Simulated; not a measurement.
# BaO: Seebeck coefficient, conductivity and power factor with electrons

BaO, cubic, space group Fm3̄m (No. 225), with a = 5.500 Å, at 600 K. The bands were computed in Quantum ESPRESSO with LDA on 20 × 20 × 20 k-points. Transport follows from them with one relaxation time τ for all states and with bands that stay as they are when carriers are added.

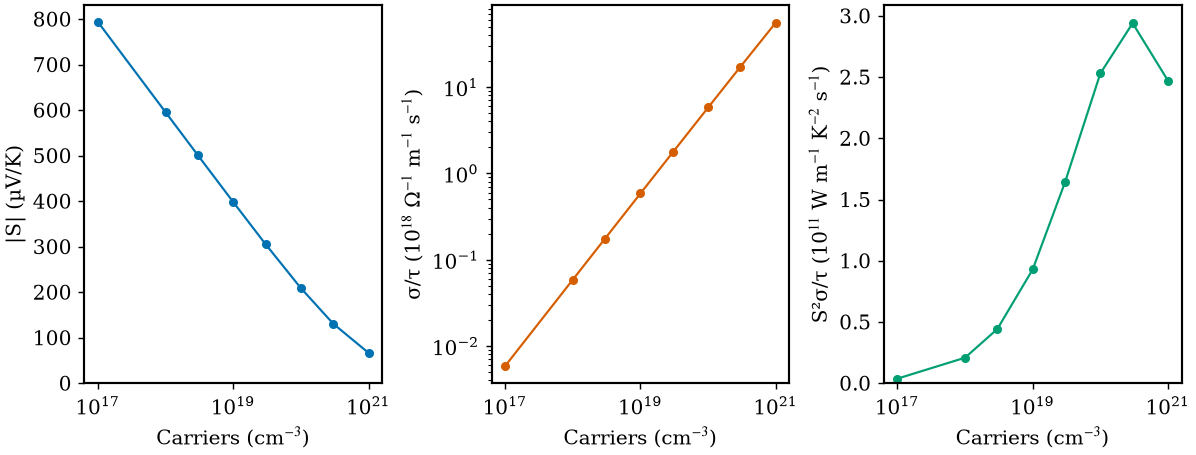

More electrons conduct better but lower |S|; S²σ weighs the two. Of the dopings shown, 3 × 10²⁰ cm⁻³ gives the largest S²σ/τ, 2.94 × 10¹¹ W m⁻¹ K⁻² s⁻¹, with |S| = 131 µV/K. To turn this into a power factor one needs τ, which these bands don't give: with τ = 10 fs it would be 29 µW cm⁻¹ K⁻². Dopants may not dissolve in such amounts.

Wall times in the study that this comes from, which may hold more runs than are used here (Quantum ESPRESSO's pw.x, LDA, BaO, 2 atoms, cutoff 84 Ry), all on 4 MPI ranks of Intel Xeon Platinum 8375C at 2.90GHz (Ice Lake), shared host:

| run | k-mesh | dense mesh | wall time |
| --- | --- | --- | --- |
| SCF | 6×6×6 | – | 3.6 s |
| SCF | 8×8×8 | – | 8.2 s |
| states at fixed density | 20×20×20 | 20×20×20 | 27 s |
| bands at fixed density | – | – | 17 s |

Each time is that of one step. Some steps read the files of earlier runs, which need not all be listed here.

[This study's Quantum ESPRESSO runs used version 7.5.]
